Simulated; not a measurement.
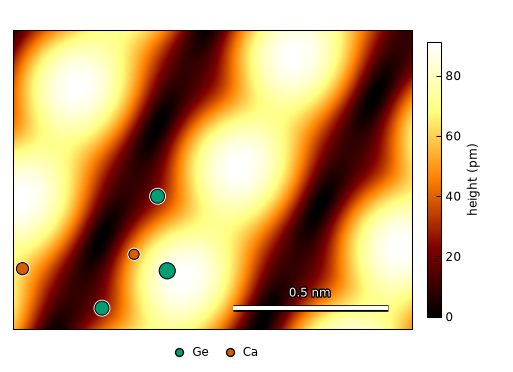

Constant-current image at a set point of 6.3 × 10⁻⁶ e/Å³ of CaGe(110) (Cmcm bulk, the cell from a database of computed structures, not from a measurement, 12 atomic planes (those closer than 0.6 Å count as one), 11 Å, Ge-terminated), sample bias −0.50 V. The atoms seen from above are drawn over one corner (deeper ones smaller).

The STM signal is simulated in the Tersoff–Hamann approximation. Bias windows are sharp sums over the levels of the k mesh.

All numbers here come from DFT PBE, scalar-relativistic, plane waves, PAW. Cutoff 420 eV, 15 × 10 k-points, Gaussian smearing 0.1 eV, dipole correction. The slab is a cut without reconstruction beyond its cell, at the source's lattice constants, with its lower half held fixed and the rest relaxed. No spin polarisation. The run warns that the functional's potential is rough in the thin density of the vacuum, where the tip is; weak contrasts and barriers may feel it.

```cif
data_structure
_symmetry_space_group_name_H-M 'P 1'
_symmetry_Int_Tables_number 1
_cell_length_a 4.0240
_cell_length_b 5.8496
_cell_length_c 29.3844
_cell_angle_alpha 90.000
_cell_angle_beta 90.000
_cell_angle_gamma 90.000
_cell_volume 691.67
loop_
_atom_site_label
_atom_site_type_symbol
_atom_site_fract_x
_atom_site_fract_y
_atom_site_fract_z
_atom_site_occupancy
Ca1 Ca 0.25000 0.61724 0.30629 1
Ca2 Ca 0.75000 0.07908 0.34519 1
Ge1 Ge 0.75000 0.56837 0.38640 1
Ge2 Ge 0.25000 0.82427 0.40795 1
Ca3 Ca 0.25000 0.31356 0.44917 1
Ca4 Ca 0.75000 0.77540 0.48807 1
Ge3 Ge 0.75000 0.26732 0.52902 1
Ge4 Ge 0.25000 0.51959 0.55305 1
Ca5 Ca 0.25000 0.00841 0.59067 1
Ca6 Ca 0.75000 0.49377 0.63901 1
Ge5 Ge 0.75000 0.98242 0.66805 1
Ge6 Ge 0.25000 0.21262 0.69099 1
```

> Assign the bright and dark features to the surface structure.

The brightest spots lie over the top Ge atoms; the darkest points are over points 2.4 Å to the side of the top Ge atoms. The corrugation is 91 pm at a mean tip height of 3.9 Å.

Of two timed runs behind this (inputs of 12 atoms), the shorter needed 3.3 min of wall time and the longer 6.3 min, on 2 threads of Arm Neoverse V1. Of these: PBE relaxation, 3.3 min. Launch command: `dft run input.yaml --threads 2 --pin off --max-ram 4423MiB --backend cpu --events-out ev --progress --plain --runs-dir out`. The hosts were shared with other jobs. The program was a development build.
